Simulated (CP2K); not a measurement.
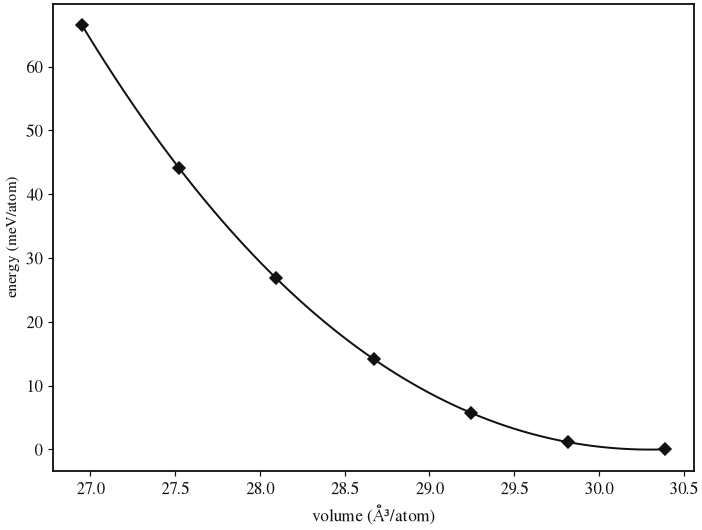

The picture above shows the energy against volume.

Calculation (CP2K 2026.2): DFT in Gaussian orbitals with a plane-wave density, no spin polarisation; energies at scaled volumes of the given cell, shape and fractions fixed, counted from the fit's minimum, third-order Birch-Murnaghan fit. Level: PBE.

Question: For which of these solids was it computed?
A. HfO₂, P2_12_12 (No. 18)
B. PbSe, Fm-3m (No. 225)
C. BiS, R-3m (No. 166)

Answer: B, PbSe: energy from 0.04 meV/atom to 66.47 meV/atom, V0 30.3 Å³/atom, B0 47.1 GPa. The others give: BiS, energy from 0.43 meV/atom to 22.92 meV/atom, V0 26.68 Å³/atom, B0 60.6 GPa; HfO₂, energy from 0.15 meV/atom to 52.54 meV/atom, V0 10.86 Å³/atom, B0 248 GPa.

For BiS, limits of the calculation: spin-orbit coupling left out, heavy elements; shape and atomic fractions are frozen while scaling, which makes layered, chain and framework solids too stiff.

For HfO₂, limits of the calculation: shape and atomic fractions are frozen while scaling, which makes layered, chain and framework solids too stiff.

For PbSe, limits of the calculation: the fit and the printed pressures don't fully agree, or the minimum lies near the end of the range; spin-orbit coupling left out, heavy elements.

Run times: 3 timed runs behind this (PBE equation of state; inputs of 2 to 12 atoms) needed 2.2 to 25 min of wall time each, on one thread of Arm Neoverse V1 or Intel Xeon Platinum 8375C (Ice Lake). The hosts were shared with other jobs.
